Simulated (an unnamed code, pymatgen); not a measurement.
# Lattice constants of IrAs₃: measured and computed

IrAs₃ (space group Im3̄, No. 204); a = 8.467 Å, as measured (Acta Chemica Scandinavica A 28, 99 (1974)). The cell and the atoms were relaxed at zero pressure with four functionals in the unnamed code.

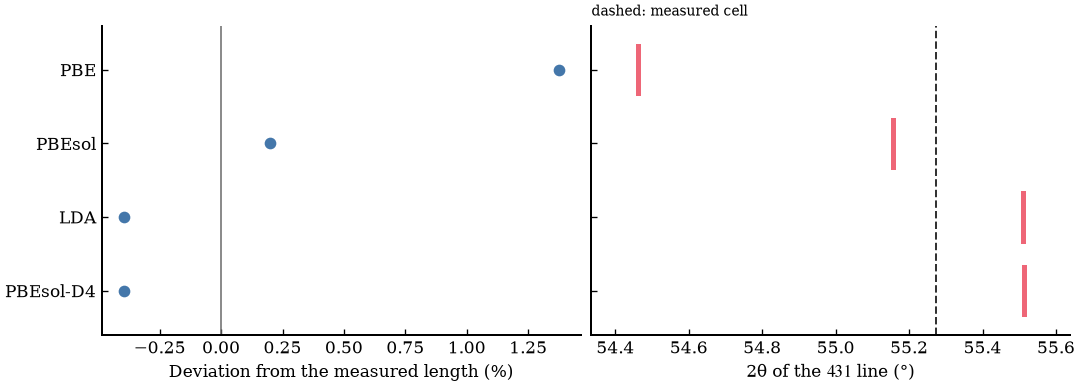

PBEsol comes closest to the measured volume (+0.6 %); PBEsol-D4 gives the smallest cell (−1.2 %) and PBE the largest (+4.2 %). LDA, PBEsol and PBE follow in their usual order: LDA binds most strongly, PBE least. The dispersion correction in PBEsol-D4 makes the cell's volume 1.8 % smaller than with PBEsol alone. In a powder pattern that matters: with Cu Kα₁ radiation (1.5406 Å) the (431) line stands at 55.27° for the measured cell and between 54.46° and 55.51° for the computed ones, a smaller cell giving the larger angle. The computed cells leave out thermal expansion and zero-point motion, which usually make a real cell slightly larger; the temperature of the measurement isn't recorded.

| functional | a (Å) | volume (%) |
| --- | --- | --- |
| measured | 8.467 |  |
| PBEsol-D4 | 8.434 | −1.2 |
| LDA | 8.434 | −1.2 |
| PBEsol | 8.484 | +0.6 |
| PBE | 8.584 | +4.2 |

Run times and hardware (As3Ir), all on 4 threads of Arm Neoverse V1, shared host:

| program | run | level | atoms | k-mesh | cutoff | wall time |
| --- | --- | --- | --- | --- | --- | --- |
| pymatgen | X-ray powder pattern | – | – | – | – | 2.5 s |
| unnamed code | cell relaxation | PBEsol | 16 | 6×6×6 | 420 eV | 64 s |
| unnamed code | cell relaxation | PBEsol-D4 | 16 | 6×6×6 | 420 eV | 67 s |
| unnamed code | cell relaxation | LDA | 16 | 6×6×6 | 420 eV | 64 s |
| unnamed code | cell relaxation | PBE | 16 | 6×6×6 | 420 eV | 68 s |
